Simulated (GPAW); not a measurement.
# NbInO4 (P2/c): G0W0 on several meshes in GPAW

Aim: the GW shift of NbInO4 (P2/c) against the k mesh.

Method: LDA and many-body steps on it, plane waves, in GPAW 26.7.0.

## 1. Starting point

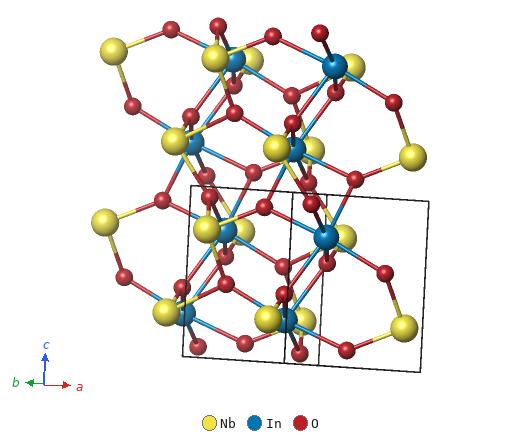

The starting structure, seen slightly off an axis (niobium yellow, indium blue, oxygen red). 1×2×2 cells are drawn. Some periodic images of atoms are drawn too.

Coordinates:

```cif
data_structure
_symmetry_space_group_name_H-M 'P 1'
_symmetry_Int_Tables_number 1
_cell_length_a 4.8355
_cell_length_b 5.7709
_cell_length_c 5.1440
_cell_angle_alpha 90.000
_cell_angle_beta 91.130
_cell_angle_gamma 90.000
_cell_volume 143.52
loop_
_atom_site_label
_atom_site_type_symbol
_atom_site_fract_x
_atom_site_fract_y
_atom_site_fract_z
_atom_site_occupancy
Nb1 Nb 0.00000 0.17790 0.25000 1
Nb2 Nb 0.00000 0.82210 0.75000 1
In3 In 0.50000 0.68250 0.25000 1
In4 In 0.50000 0.31750 0.75000 1
O5 O 0.26000 0.61800 0.90100 1
O6 O 0.74000 0.61800 0.59900 1
O7 O 0.74000 0.38200 0.09900 1
O8 O 0.26000 0.38200 0.40100 1
O9 O 0.21700 0.89800 0.43800 1
O10 O 0.78300 0.89800 0.06200 1
O11 O 0.78300 0.10200 0.56200 1
O12 O 0.21700 0.10200 0.93800 1
```

The cell and positions come from the Crystallography Open Database and are kept as given unless a step says otherwise.

## 2. Empty states on the mesh, 4×2×4 mesh, 335 bands

This step: GPAW 26.7.0; DFT, LDA, plane waves, PAW.

The sums over transitions need many empty states on a uniform mesh; this step solves for them.

Contents of run.py:

```python
import json
import numpy as np
from gpaw.mpi import world
from gpaw import GPAW

calc = GPAW('gs.gpw').fixed_density(kpts={'size': (4, 2, 4), 'gamma': True},
    nbands=390,
    convergence={'bands': 335},
    txt='nscf.txt')
calc.write('full.gpw', mode='all')
res = {}
kpts = calc.get_ibz_k_points()
res['kpts'] = kpts
res['eigenvalues'] = [calc.get_eigenvalues(kpt=k) for k in range(len(kpts))]
res['n_electrons'] = calc.get_number_of_electrons()

if world.rank == 0:
    with open('result.json', 'w') as f:
        json.dump(res, f, default=lambda x: x.tolist())
```

On the command line:

```console
$ mpirun -n 4 gpaw python run.py
```

Numbers of over 12 decimals in the logs are rounded to 6 here.

What it wrote:

```text
Diagonalizing LCAO Hamiltonian
Converting LCAO to pw mode
convergence criteria:
- Maximum integral of absolute [eigenst]ate change: 4e-08 eV^2 / valence electron
maximum number of iterations: 100

SCF iterations
|iter     |     time |      energy | eigst |  dens |
|iter:   1|  |             | +4.16 |       |
|iter:   2|  |             | +2.98 |       |
|iter:   3|  |             | +1.89 |       |
[...]
|iter:  14|  |             | -6.78 |       |
|iter:  15|  |             | -7.18 |       |
|iter:  16|  |             | -7.60c|       |
SCF steps: 16
  __  _  _
 | _ |_)|_||  |
 |__||  | ||/\| - 26.7.0

Input parameters:
  mode=PW(ecut=600.0),
  convergence={'bands': 335},
  gpts=array([28, 35, 30]),
  kpts=MonkhorstPack(size=(4, 2, 4), gamma=True),
  maxiter=100,
  nbands=390,
  occupations=Occupations(name='fermi-dirac', width=0.001, fixmagmom=False),
  parallel={},
  xc=XC(name='LDA')
# Writing to full.gpw (mode='all')
  [... matrices ...]
```

Run time: 3.3 min. Hardware: 4 MPI ranks of AMD EPYC 9R45, shared host; peak memory 2.1 GiB.

Numbers from this step:

* gap: 3.239 eV
* k of the valence top: 0.25, 0, -0.25
* k of the conduction bottom: 0.25, 0, 0.5
* least direct gap: 3.351 eV
* k points computed: 20
* lowest point of the top converged band, above the valence top: 82.6984 eV

On this mesh the gap is 3.239 eV.

## 3. 4×2×4

Now the one-shot GW correction: screening in the RPA, then the self-energy of the levels asked for.

This step: G0W0 on LDA, plane waves, PAW.

Contents of run.py:

```python
import json
import numpy as np
from gpaw.mpi import world
from gpaw.response.g0w0 import G0W0

gw = G0W0('full.gpw',
    filename='gw',
    kpts=[0, 3, 6, 9],
    bands=(48, 52),
    ecut=60,
    nbands=151,
    integrate_gamma='WS',
    ppa=True)
gw.calculate()
res = {mode: {k: v for k, v in r.items() if k != 'sigma_eskwn'}
       for mode, r in gw.all_results.items()}

if world.rank == 0:
    with open('result.json', 'w') as f:
        json.dump(res, f, default=lambda x: x.tolist())
```

On the command line:

```console
$ mpirun -n 4 gpaw python run.py
```

What it wrote:

```text
Using integrator: PointIntegrator
FrequencyGridDescriptor(from 0.000+0.000j to 0.000+27.211j eV, 2 points)
Nonperiodic BCs:  [False False False]
Using integrator: PointIntegrator
FrequencyGridDescriptor(from 0.000+0.000j to 0.000+27.211j eV, 2 points)
Nonperiodic BCs:  [False False False]
  ___  _ _ _
 |   || | | |
 | | || | | |
 |__ ||_____|
 |___|

BZ k-points: Symmetries present (total): 2

  [... matrices ...]
32 k-points: 4 x 2 x 4 Monkhorst-Pack grid + [1/8,1/4,1/8]
20 k-points in the irreducible part of the Brillouin zone
       k-points in crystal coordinates                weights
   0:     0.00000000    0.00000000    0.00000000          1/32
   1:     0.00000000    0.00000000    0.25000000          2/32
   2:     0.00000000    0.00000000    0.50000000          1/32
   3:     0.00000000    0.50000000    0.00000000          1/32
   4:     0.00000000    0.50000000    0.25000000          2/32
   5:     0.00000000    0.50000000    0.50000000          1/32
   6:     0.25000000    0.00000000   -0.25000000          2/32
   7:     0.25000000    0.00000000    0.00000000          2/32
   8:     0.25000000    0.00000000    0.25000000          2/32
   9:     0.25000000    0.00000000    0.50000000          2/32
          ...
  19:     0.50000000    0.50000000    0.50000000          1/32

Distributing spins, k-points and bands (1 x 4 x 4) over 4 processes
Number of blocks: 1

Quasi particle states:
k-points (IBZ indices): [0, 3, 6, 9]
Band range: (48, 52)
  [... matrices ...]
Computational parameters:
Plane wave cut-off: 60 eV
Number of bands: 151
Coulomb cutoff: None
Broadening: 0.1 eV

fxc modes: GW
Kernel: RPA
Using Godby-Needs plasmon-pole approximation:
  Fitting energy: i*E0, E0 = 1.000 Hartree
Summing all q:

Calculating screened Coulomb potential
No Coulomb truncation
FrequencyGridDescriptor(from 0.000+0.000j to 0.000+27.211j eV, 2 points)
Removing empty qpoint cache files...

Calculating chi0 body with:
    Ground state adapter containing:
    Number of spins: 1
    Number of kpoints: 32
    Number of irreducible kpoints: 20
    Number of completely occupied states: 50
    Number of partially occupied states: 50
    Occupied states memory: 22.430419921875 M / cpu

    Linear response parametrization:
    q_c: [0.0, 0.0, 0.0]
    Number of frequency points: 2
    Planewave cutoff: 60.0
    Number of bands: 151
    Number of planewaves: 147
    Broadening (eta): 1e-06
    comm.size: 4
    kncomm.size: 4
    blockcomm.size: 1

    Memory estimate of potentially large arrays:
        chi0_wGG: 0.659454 M / cpu
Integrating chi0 body.

Symmetries of q_c:
    Direct symmetries (Uq -> q): 2
    Indirect symmetries (TUq -> q): 0
In total 2 allowed symmetries.

  [... matrices ...]
20 groups of equivalent kpoints. 37.5% reduction.

Integral kind: response function
Integrating chi0 head and wings.

Symmetries of q_c:
    Direct symmetries (Uq -> q): 2
    Indirect symmetries (TUq -> q): 0
In total 2 allowed symmetries.

  [... matrices ...]
20 groups of equivalent kpoints. 37.5% reduction.

Integral kind: response function wings

Calculating chi0 body with:
    Ground state adapter containing:
    Number of spins: 1
    Number of kpoints: 32
    Number of irreducible kpoints: 20
    Number of completely occupied states: 50
    Number of partially occupied states: 50
    Occupied states memory: 22.430419921875 M / cpu

    Linear response parametrization:
[... the further q-points ...]

Results:
f:      Occupation numbers
eps:     KS-eigenvalues [eV]
vxc:     KS vxc [eV]
exx:     Exact exchange [eV]
sigma:   Self-energies [eV]
dsigma:  Self-energy derivatives
Z:       Renormalization factors
qp:      QP-energies [eV]

k-point 0 (0): (0.000, 0.000, 0.000)                GW
band       f     eps     vxc     exx   sigma  dsigma       Z      qp
                                                                   GW
  48   1.000   4.957 -20.875 -25.784   5.016  -0.292   0.774   5.040
  49   1.000   4.994 -20.841 -25.920   5.126  -0.294   0.773   5.030
  50   0.000   8.619 -19.519 -13.612  -3.360  -0.224   0.817  10.700
  51   0.000   9.060 -19.432 -13.800  -3.268  -0.223   0.818  10.994

k-point 1 (3): (0.000, 0.500, 0.000)                GW
band       f     eps     vxc     exx   sigma  dsigma       Z      qp
                                                                   GW
  48   1.000   4.768 -20.573 -25.540   4.998  -0.293   0.773   4.792
  49   1.000   5.079 -21.656 -26.410   4.908  -0.285   0.778   5.199
[...]
k-point 2 (6): (0.250, 0.000, -0.250)                GW
band       f     eps     vxc     exx   sigma  dsigma       Z      qp
                                                                   GW
[...]
k-point 3 (9): (0.250, 0.000, 0.500)                GW
band       f     eps     vxc     exx   sigma  dsigma       Z      qp
                                                                   GW
[...]
49   1.000   4.954 -20.900 -25.824   5.007  -0.292   0.774   5.018
  50   0.000   8.371 -19.266 -13.288  -3.471  -0.217   0.822  10.430
  51   0.000   9.012 -20.151 -13.928  -3.615  -0.226   0.816  11.139
```

Elapsed: 2.7 min, on 4 MPI ranks; peak memory 3.1 GiB; 11 min of CPU time.

Numbers from this step:

* G0W0 gap on the mesh: 5.206 eV
* least direct G0W0 gap on the computed points: 5.394 eV
* Z at the valence top: 0.7755
* Z at the conduction bottom: 0.8216
* starting gap on the mesh: 3.239 eV
* k of the valence top: 0.25, 0, -0.25
* k of the conduction bottom: 0.25, 0, 0.5

The gap on the mesh goes from 3.24 eV to 5.21 eV, a correction of +1.97 eV.

## 4. Empty states on the mesh, 2×2×2 mesh, 161 bands

This step: DFT, LDA, plane waves, PAW.

Contents of run.py:

```python
import json
import numpy as np
from gpaw.mpi import world
from gpaw import GPAW

calc = GPAW('gs.gpw').fixed_density(kpts={'size': (2, 2, 2), 'gamma': True},
    nbands=187,
    convergence={'bands': 161},
    txt='nscf.txt')
calc.write('full.gpw', mode='all')
res = {}
kpts = calc.get_ibz_k_points()
res['kpts'] = kpts
res['eigenvalues'] = [calc.get_eigenvalues(kpt=k) for k in range(len(kpts))]
res['n_electrons'] = calc.get_number_of_electrons()

if world.rank == 0:
    with open('result.json', 'w') as f:
        json.dump(res, f, default=lambda x: x.tolist())
```

On the command line:

```console
$ mpirun -n 4 gpaw python run.py
```

What it wrote:

```text
Diagonalizing LCAO Hamiltonian
Converting LCAO to pw mode
convergence criteria:
- Maximum integral of absolute [eigenst]ate change: 4e-08 eV^2 / valence electron
maximum number of iterations: 100

SCF iterations
|iter     |     time |      energy | eigst |  dens |
|iter:   1|  |             | +3.59 |       |
|iter:   2|  |             | +2.29 |       |
|iter:   3|  |             | +1.22 |       |
[...]
|iter:  12|  |             | -6.74 |       |
|iter:  13|  |             | -7.17 |       |
|iter:  14|  |             | -7.62c|       |
SCF steps: 14
  __  _  _
 | _ |_)|_||  |
 |__||  | ||/\| - 26.7.0

Input parameters:
  mode=PW(ecut=600.0),
  convergence={'bands': 161},
  gpts=array([28, 35, 30]),
  kpts=MonkhorstPack(size=(2, 2, 2), gamma=True),
  maxiter=100,
  nbands=187,
  occupations=Occupations(name='fermi-dirac', width=0.001, fixmagmom=False),
  parallel={},
  xc=XC(name='LDA')
# Writing to full.gpw (mode='all')
  [... matrices ...]

timing:  # [seconds]
  Total: 0.074  # ━━━━━━━━━━━━━━━━━━━━━━━━━━━━━━━━━━━━━━━━━━━━━━━━━━━━━━━━━━━
```

Run time: 26 s. Hardware: 4 MPI ranks; peak memory 1.4 GiB; 1.7 min of CPU time.

This step gave:

| Item | Value |
| --- | --- |
| gap | 3.316 eV |
| k of the valence top | 0.5, 0, 0 |
| k of the conduction bottom | 0, 0.5, 0 |
| least direct gap | 3.351 eV |
| k points computed | 8 |
| lowest point of the top converged band, above the valence top | 43.14 eV |

On this mesh the gap is 3.316 eV.

## 5. 2×2×2

This step: G0W0 on LDA, plane waves, PAW.

Contents of run.py:

```python
import json
import numpy as np
from gpaw.mpi import world
from gpaw.response.g0w0 import G0W0

gw = G0W0('full.gpw',
    filename='gw',
    kpts=[0, 2, 4],
    bands=(48, 52),
    ecut=60,
    nbands=151,
    integrate_gamma='WS',
    ppa=True)
gw.calculate()
res = {mode: {k: v for k, v in r.items() if k != 'sigma_eskwn'}
       for mode, r in gw.all_results.items()}

if world.rank == 0:
    with open('result.json', 'w') as f:
        json.dump(res, f, default=lambda x: x.tolist())
```

On the command line:

```console
$ mpirun -n 4 gpaw python run.py
```

What it wrote:

```text
Using integrator: PointIntegrator
FrequencyGridDescriptor(from 0.000+0.000j to 0.000+27.211j eV, 2 points)
Nonperiodic BCs:  [False False False]
Using integrator: PointIntegrator
FrequencyGridDescriptor(from 0.000+0.000j to 0.000+27.211j eV, 2 points)
Nonperiodic BCs:  [False False False]
  ___  _ _ _
 |   || | | |
 | | || | | |
 |__ ||_____|
 |___|

BZ k-points: Symmetries present (total): 2

  [... matrices ...]
8 k-points: 2 x 2 x 2 Monkhorst-Pack grid + [1/4,1/4,1/4]
8 k-points in the irreducible part of the Brillouin zone
       k-points in crystal coordinates                weights
   0:     0.00000000    0.00000000    0.00000000          1/8
   1:     0.00000000    0.00000000    0.50000000          1/8
   2:     0.00000000    0.50000000    0.00000000          1/8
[...]
6:     0.50000000    0.50000000    0.00000000          1/8
   7:     0.50000000    0.50000000    0.50000000          1/8

Distributing spins, k-points and bands (1 x 3 x 4) over 4 processes
Number of blocks: 1

Quasi particle states:
k-points (IBZ indices): [0, 2, 4]
Band range: (48, 52)
  [... matrices ...]
Computational parameters:
Plane wave cut-off: 60 eV
Number of bands: 151
Coulomb cutoff: None
Broadening: 0.1 eV

fxc modes: GW
Kernel: RPA
Using Godby-Needs plasmon-pole approximation:
  Fitting energy: i*E0, E0 = 1.000 Hartree
Summing all q:

Calculating screened Coulomb potential
No Coulomb truncation
FrequencyGridDescriptor(from 0.000+0.000j to 0.000+27.211j eV, 2 points)
Removing empty qpoint cache files...

Calculating chi0 body with:
    Ground state adapter containing:
    Number of spins: 1
    Number of kpoints: 8
    Number of irreducible kpoints: 8
    Number of completely occupied states: 50
    Number of partially occupied states: 50
[...]
chi0_wGG: 0.659454 M / cpu
Integrating chi0 body.

Symmetries of q_c:
    Direct symmetries (Uq -> q): 2
    Indirect symmetries (TUq -> q): 0
In total 2 allowed symmetries.

  [... matrices ...]
8 groups of equivalent kpoints. 0.0% reduction.

Integral kind: response function
Integrating chi0 head and wings.

Symmetries of q_c:
    Direct symmetries (Uq -> q): 2
    Indirect symmetries (TUq -> q): 0
In total 2 allowed symmetries.

  [... matrices ...]
8 groups of equivalent kpoints. 0.0% reduction.

Integral kind: response function wings

Calculating chi0 body with:
    Ground state adapter containing:
    Number of spins: 1
    Number of kpoints: 8
    Number of irreducible kpoints: 8
    Number of completely occupied states: 50
    Number of partially occupied states: 50
    Occupied states memory: 22.430419921875 M / cpu

    Linear response parametrization:
[... the further q-points ...]

Results:
f:      Occupation numbers
eps:     KS-eigenvalues [eV]
vxc:     KS vxc [eV]
exx:     Exact exchange [eV]
sigma:   Self-energies [eV]
dsigma:  Self-energy derivatives
Z:       Renormalization factors
qp:      QP-energies [eV]

k-point 0 (0): (0.000, 0.000, 0.000)                GW
band       f     eps     vxc     exx   sigma  dsigma       Z      qp
                                                                   GW
  48   1.000   4.957 -20.875 -25.847   5.055  -0.292   0.774   5.021
  49   1.000   4.994 -20.841 -25.937   5.133  -0.295   0.772   5.022
  50   0.000   8.619 -19.519 -13.610  -3.355  -0.224   0.817  10.705
[...]
k-point 1 (2): (0.000, 0.500, 0.000)                GW
band       f     eps     vxc     exx   sigma  dsigma       Z      qp
                                                                   GW
[...]
k-point 2 (4): (0.500, 0.000, 0.000)                GW
band       f     eps     vxc     exx   sigma  dsigma       Z      qp
                                                                   GW
[...]
50   0.000   9.022 -20.638 -13.954  -3.868  -0.235   0.809  11.301
  51   0.000   9.070 -20.050 -13.725  -3.641  -0.234   0.810  11.246
```

Run time: 25 s. Hardware: 4 MPI ranks; peak memory 1.8 GiB.

This step gave:

- G0W0 gap on the points computed: 5.423 eV
- least direct G0W0 gap on the computed points: 5.423 eV
- Z at the valence top: 0.7776
- Z at the conduction bottom: 0.8189
- starting gap on the mesh: 3.316 eV
- k of the valence top: 0, 0.5, 0
- k of the conduction bottom: 0, 0.5, 0

Against G0W0 in GPAW (4×2×4 mesh, 151 bands, screening to 60 eV, Godby-Needs plasmon pole), the gap moves by +0.217 eV.

## 6. The runs together

Times are wall times on 4 MPI ranks of AMD EPYC 9R45, shared host, good to a factor of about two.

```
  run   mesh  bands  screening cutoff (eV)  DFT gap (eV)  gap on the mesh (eV)  direct (eV)     time
4×2×4  4×2×4    151                     60         3.239                 5.206        5.394  2.7 min
2×2×2  2×2×2    151                     60         3.316                 5.423        5.423     25 s
```

## 7. What came out

| Property | Result |
| --- | --- |
| 4×2×4 | 5.206 eV |
| 2×2×2 | 5.423 eV |
| known limits | not at the basis limit; no spin-orbit coupling; coarse k mesh |

**Reading.** 2×2×2: +0.217 eV against 4×2×4, +0.078 eV of it in the start. Bands and cutoff are finite, so the gap is not at the basis limit. The miss can reach some tenths of an eV and take either sign; the mesh is an error of its own. These stock PAW sets were not made for GW. The 4×2×4 mesh is coarse for this cell, which bears on the long-range parts of exchange and screening. The many-body steps are scalar-relativistic: spin-orbit coupling is not in them.

[Paths, hosts, dates, memory and timing lines, banners, echoed tables and standing remarks are left out of the program output.]

[Logs are printed without paths, hosts, clocks, repeated set-up lines and the standing remarks that a program may print on its own settings, such as how far it seeks lower states.]

[Runs of the session that timed out or met a known fault of the program may be left out.]

[Hosts, paths, dates, database ids (printed as entryN), source tags and the programs' standing remarks are cut or masked in the printed files.]
